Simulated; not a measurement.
# Charge states of F_i in RbAsF₆

An F interstitial, placed in a void with 5 neighbours (F_i) in RbAsF₆ (R3̄), in a supercell of 64 atoms. The total energies were computed with PBEsol. Formation energies are given with chemical potentials of the pure elements. For F this is the F-rich limit, where the defect costs the least; other conditions shift all charge states alike. The solid line is the lowest formation energy, dotted lines continue each charge state, and the slope is the charge.

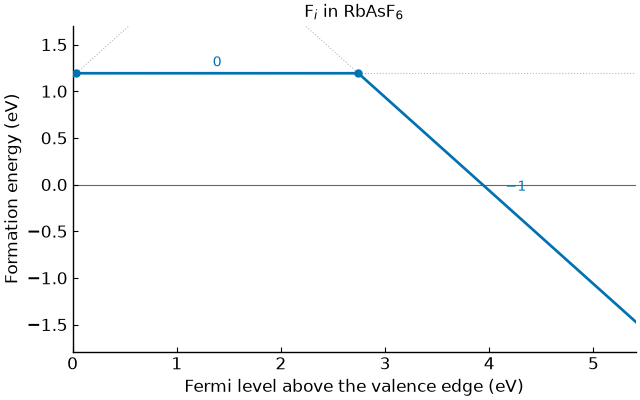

From the valence edge to the conduction edge the lowest charge state goes +1 → 0 → −1. The transition levels are ε(+1/0) = 0.03 eV and ε(0/−1) = 2.74 eV above the valence edge. ε(+1/0) lies so close to a band edge that a cell of 64 atoms can't tell it from a shallow level. The formation energy is negative above about 3.9 eV; the crystal would take up the defect until the Fermi level leaves that range.

```
charge state  formation energy at the valence edge (eV)  at the conduction edge (eV)
          +1                                       1.16                         6.57
           0                                       1.19                         1.19
          −1                                       3.94                        −1.47
```

Charge states from +1 to −1 were run. Only this site was run; in some charge states another one may be lower. Charged states carry corrections for the periodic images and the potential's zero, of up to 0.58 eV. The gap of 5.41 eV is that of PBEsol, which is as a rule too small; with a hybrid functional levels can move by an eV or more too. The host's structure is taken as given; whether RbAsF₆ has it at room conditions isn't tested.

Measured cost of this study's runs, whether or not they are used above, all on 4 threads of Arm Neoverse V2, shared host:

| run | level | formula | atoms | charge | k-mesh | cutoff | runs | wall time |
| --- | --- | --- | --- | --- | --- | --- | --- | --- |
| relaxation of atoms | PBEsol | Rb8As8F49 | 65 | -1 | 1×1×1 | 420 eV | 1 | 3.3 min |
| relaxation of atoms | PBEsol, spin-polarised | Rb8As8F49 | 65 | 0 | 1×1×1 | 420 eV | 1 | 9.5 min |
| relaxation of atoms | PBEsol | Rb8As8F49 | 65 | +1 | 1×1×1 | 420 eV | 1 | 5.9 min |
| relaxation of atoms | PBEsol, spin-polarised | Rb8As8F49 | 65 | +1 | 1×1×1 | 420 eV | 1 | 13 min |
| relaxation of atoms and bands | PBEsol | RbAsF6 | 8 | 0 | 2×2×2 | 420 eV | 1 | 3.6 s |
| SCF, from a saved state | PBEsol | Rb8As8F49 | 65 | -1 | 2×2×2 | 420 eV | 1 | 96 s |
| SCF, from a saved state | PBEsol, spin-polarised | Rb8As8F49 | 65 | 0 | 2×2×2 | 420 eV | 3 | 3.7 to 4.6 min each |
| SCF and fields at the nuclei, from a saved state | PBEsol, spin-polarised | Rb8As8F49 | 65 | 0 | 2×2×2 | 420 eV | 1 | 2.8 min |
| SCF, from a saved state | PBEsol | Rb8As8F49 | 65 | +1 | 2×2×2 | 420 eV | 1 | 77 s |
| SCF and fields at the nuclei, from a saved state | PBEsol, spin-polarised | Rb8As8F49 | 65 | +1 | 2×2×2 | 420 eV | 1 | 3.3 min |
| SCF and bands | PBEsol | RbAsF6 | 8 | 0 | 4×4×4 | 420 eV | 1 | 4 s |
| place-levels (post-processing) | PBEsol | Rb8As8F49 | 65 | 0 | – | – | 1 | 0.39 s |

Each time is that of one step. Some steps read the files of earlier runs, which need not all be listed here.
